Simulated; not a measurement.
The system is Bi2Te2PbS2 (Aleksite 7 layer), space group R-3m.

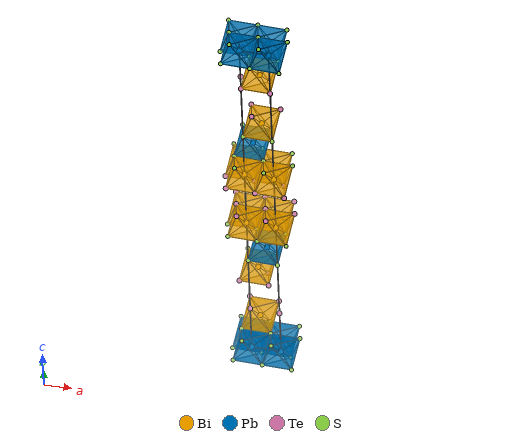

The structure (bismuth orange, lead blue, tellurium pink, sulfur green). Bonds to atoms that aren't drawn are left out. Some periodic images of atoms are drawn too.

```xyz
7
Lattice="2.1351 1.2327 13.4710 -2.1351 1.2327 13.4710 0.0000 -2.4653 13.4710" Properties=species:S:1:pos:R:3 pbc="T T T"
Bi    0.0000    0.0000   16.9172
Bi    0.0000    0.0000   23.4956
Pb    0.0000    0.0000    0.0000
Te    0.0000    0.0000    5.2270
Te    0.0000    0.0000   35.1859
S     0.0000    0.0000   28.6390
S     0.0000    0.0000   11.7739
```

Computed with an electronic-structure code: DFT, PBE, plane-wave PAW, default files, scalar-relativistic, ground state. Settings: cutoff 420 eV, 6×6×6 k-mesh, Fermi-Dirac occupations, smearing width 0.05 eV, k spacing 0.3 Å⁻¹, paw.

Predict the electronic bands.

The 88 valence electrons fill 44 bands exactly, which allows a gap. On this path the gap is direct, 0.34 eV, with the valence top at Z and the conduction bottom at Z.

Electronic bands along the path, in eV, zero at the Fermi level; v1 is the highest filled band, c1 the lowest empty one:

| point | v4 | v3 | v2 | v1 | c1 | c2 | c3 | c4 |
| --- | --- | --- | --- | --- | --- | --- | --- | --- |
| Γ | -1.05 | -1.05 | -1.04 | -0.60 | 0.64 | 1.12 | 1.42 | 1.42 |
| L | -1.71 | -1.64 | -1.58 | -0.98 | 1.17 | 1.67 | 1.88 | 2.17 |
| B1 | -2.12 | -1.48 | -1.16 | -0.90 | 1.58 | 1.66 | 2.36 | 2.90 |
| jump to B | -2.12 | -1.48 | -1.16 | -0.90 | 1.58 | 1.66 | 2.36 | 2.90 |
| Z | -1.22 | -0.99 | -0.99 | -0.17 | 0.17 | 1.21 | 1.21 | 1.36 |
| Γ | -1.05 | -1.05 | -1.04 | -0.60 | 0.64 | 1.12 | 1.42 | 1.42 |
| X | -1.98 | -1.62 | -1.10 | -0.93 | 1.60 | 1.64 | 2.55 | 2.63 |
| jump to Q | -1.98 | -1.62 | -1.10 | -0.93 | 1.60 | 1.64 | 2.55 | 2.63 |
| F | -2.09 | -1.83 | -1.33 | -0.73 | 0.73 | 1.70 | 2.20 | 2.50 |
| P1 | -2.04 | -1.58 | -1.38 | -0.83 | 0.85 | 1.76 | 1.90 | 2.29 |
| Z | -1.22 | -0.99 | -0.99 | -0.17 | 0.17 | 1.21 | 1.21 | 1.36 |
| jump to L | -1.71 | -1.64 | -1.58 | -0.98 | 1.17 | 1.67 | 1.88 | 2.17 |
| P | -2.04 | -1.58 | -1.38 | -0.83 | 0.85 | 1.76 | 1.90 | 2.29 |

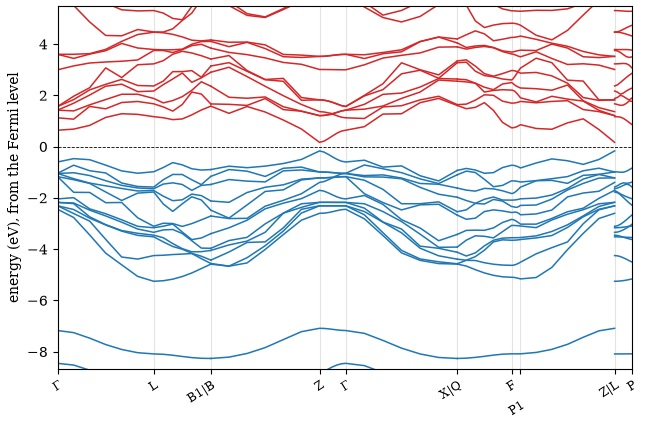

Electronic bands along the path; lines of filled and empty bands in two colours.

Run time: 9.8 s on 4 threads of Arm Neoverse V2, shared host (SCF and bands, PBE, Bi2Te2PbS2, 7 atoms, k-mesh 6×6×6, cutoff 420 eV).

[Logs are printed without paths, hosts, clocks, repeated set-up lines and the standing remarks that a program may print on its own settings, such as how far it seeks lower states.]

[Hosts, paths, dates, database ids (printed as entryN), source tags and the programs' standing remarks are cut or masked in the printed files.]
